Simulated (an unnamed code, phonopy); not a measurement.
## W (Tungsten): static energy against volume, fitted and tested on a withheld row

System: W (Tungsten), 1 W in the cell, space group Im-3m. From the study “W (Tungsten, Im-3m): phonons against volume”.

Method: DFT LDA, scalar-relativistic, plane waves, PAW; PAW set soft_1 (unnamed code). Settings shared by all rows: cutoff 420 eV.

Computed values, one withheld:

```
volume (Å³/atom)  static energy (meV/atom)
          14.954                         ?
          15.186                      3.76
          15.417                      0.00
          15.648                      3.53
           15.88                     13.81
          16.188                     37.17
```

**Question.** What static energy should the row at volume = 14.954 Å³/atom hold? Fit a suitable law to the other rows.

**Law.** Energy against volume follows the Birch–Murnaghan form, which is a polynomial in the Eulerian strain: second order (which fixes B′ at 4), a parabola in t = (V/15.648)^(−2/3) − 1. In symbols, E = c0 + c1 t + c2 t², with static energy in meV/atom.

**Fit.** Least squares on 5 rows gives c0 = 3.5158, c1 = -707.398 and c2 = 35651.

```
volume (Å³/atom)           t  computed     fit  computed − fit
          15.186     0.02018      3.76   3.759           0.001
          15.417   0.0099642      0.00   0.007          -0.007
          15.648           0      3.53   3.516           0.014
           15.88  -0.0097636     13.81  13.821          -0.011
          16.188   -0.022364     37.17  37.167           0.003
```

The slope vanishes at t = 0.009921, so the minimum lies at V = 15.648 × (1 + t)^(−3/2) = 15.42 Å³/atom. There B = V d²E/dV² = (4/9)(1 + t)² (d²E/dt²) / V = 336 GPa.

**Prediction.** At volume = 14.954 Å³/atom, t = 0.030705, so the law predicts 15.407 meV/atom. The computed value is 15.40 meV/atom, within one unit of its last digit of the prediction. The row lies beyond the fitted rows, so this is an extrapolation. The miss is of the size of the rounding of the printed values.

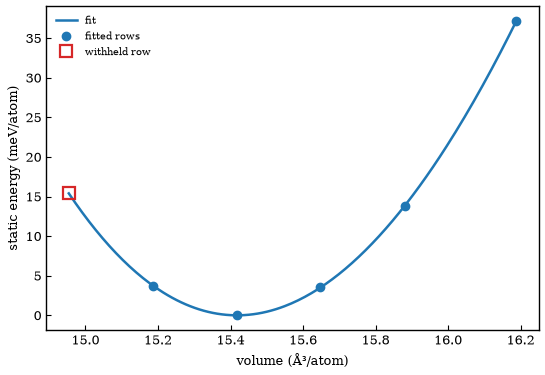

The rows, the fitted law and the withheld row.

Measured cost of this study's runs, whether or not they are used above (unnamed code, LDA, W, 1 atom, cutoff 420 eV), all on 8 threads of Arm Neoverse V1, shared host:

| run | k-mesh | q-mesh | runs | wall time |
| --- | --- | --- | --- | --- |
| SCF | 8×8×8 | – | 1 | 0.81 s |
| cell relaxation | 8×8×8 | – | 1 | 0.72 s |
| cell relaxation | 18×18×18 | – | 1 | 1.5 s |
| cell relaxation | 20×20×20 | – | 1 | 1.9 s |
| DFPT phonons | 20×20×20 | 4×4×4 | 6 | 64 to 68 s each |
| SCF | 20×20×20 | – | 5 | 0.57 to 0.59 s each |

[Logs are printed without paths, hosts, clocks, repeated set-up lines and the standing remarks that a program may print on its own settings, such as how far it seeks lower states.]

[Hosts, paths, dates, database ids (printed as entryN), source tags and the programs' standing remarks are cut or masked in the printed files.]

[A step with changed settings may run another functional than the one named; its input shows which.]
